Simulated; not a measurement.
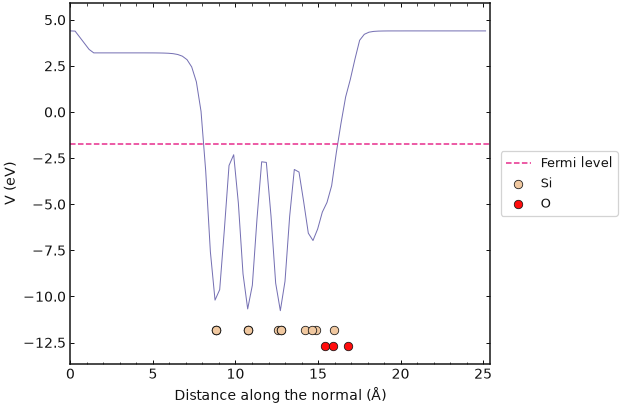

Plane-averaged electrostatic potential energy of an electron across the slab; circles at the bottom mark the heights of the atoms (positions after relaxation).

This input was run:

```
crystal:
  lattice:
    - [7.6671877208, 0.0, 0.0]
    - [0.0, 5.42152043, 0.0]
    - [0.0, 0.0, 25.4333907906]
  atoms:
    - { symbol: Si, position: [0.25, 0.0, 0.3145471269] }
    - { symbol: Si, position: [0.75, 0.0, 0.3145471269] }
    - { symbol: Si, position: [0.5, 0.25, 0.3145471269] }
    - { symbol: Si, position: [0.0, 0.25, 0.3145471269] }
    - { symbol: Si, position: [0.5, 0.5, 0.3899124978] }
    - { symbol: Si, position: [0.0, 0.5, 0.3899124978] }
    - { symbol: Si, position: [0.75, 0.75, 0.3899124978] }
    - { symbol: Si, position: [0.25, 0.75, 0.3899124978] }
    - { symbol: Si, position: [0.75, 0.0036677789, 0.4657796535] }
    - { symbol: Si, position: [0.25, 0.0036677789, 0.4657796535] }
    - { symbol: Si, position: [0.0, 0.2463322211, 0.4657796535] }
    - { symbol: Si, position: [0.5, 0.2463322211, 0.4657796535] }
    - { symbol: Si, position: [0.0, 0.5080634466, 0.5370880443] }
    - { symbol: Si, position: [0.5, 0.5080634466, 0.5370880443] }
    - { symbol: Si, position: [0.25, 0.7419365534, 0.5370880443] }
    - { symbol: Si, position: [0.75, 0.7419365534, 0.5370880443] }
    - { symbol: O, position: [0.2647058454, 0.8512699197, 0.6803249422] }
    - { symbol: O, position: [0.3801515422, 0.816359439, 0.6404128436] }
    - { symbol: O, position: [0.375, 0.625, 0.6141520904] }
basis:
  ecutwfc: 420
kpoints:
  mp_grid: { grid: [2, 3, 1] }
hamiltonian:
  xc: pbe
  dispersion: d3bj
scf:
  occupations: { method: gaussian, width: 0.05 }
output:
  forces: true
  eigenvalues: true
  write_density: true
  write_potential: true
  elf: true
  volumetric_format: npy
relax:
  adjacent_minimum: "off"
  f_tol: 0.04
  max_steps: 100
  constraints: [{ sites: [0, 1, 2, 3, 4, 5, 6, 7] }]
efield:
  axis: 3
  dipole_correction: true
  ramp_width: 0.04
```

Command:
```bash
dft run input.yaml --threads 2 --pin off --max-ram 5120MiB --backend cpu --events-out ev --progress --plain --runs-dir out
```

What is the work function?

Answer. The work function is 6.11 eV at the right face and 4.92 eV at the left.

Do the two faces differ, and what does that say about the slab's dipole?

Answer. The vacuum level is 1.19 eV higher at the right than at the left, so the slab carries a dipole along its normal; the ramp in the vacuum, at or near the edge of the plot, is the dipole correction that keeps each side flat.

How thick are slab and vacuum?

Answer. The outermost atoms are 8.0 Å apart, which leaves 17.4 Å of vacuum in a cell 25.4 Å high.

The PBE+D3(BJ) relaxation behind this (19 atoms in its input) took 15 min of wall time on 2 threads of AMD EPYC 7R43 (Zen 3), with a peak memory of 1.2 GiB. The host was shared, and the program was a development build.
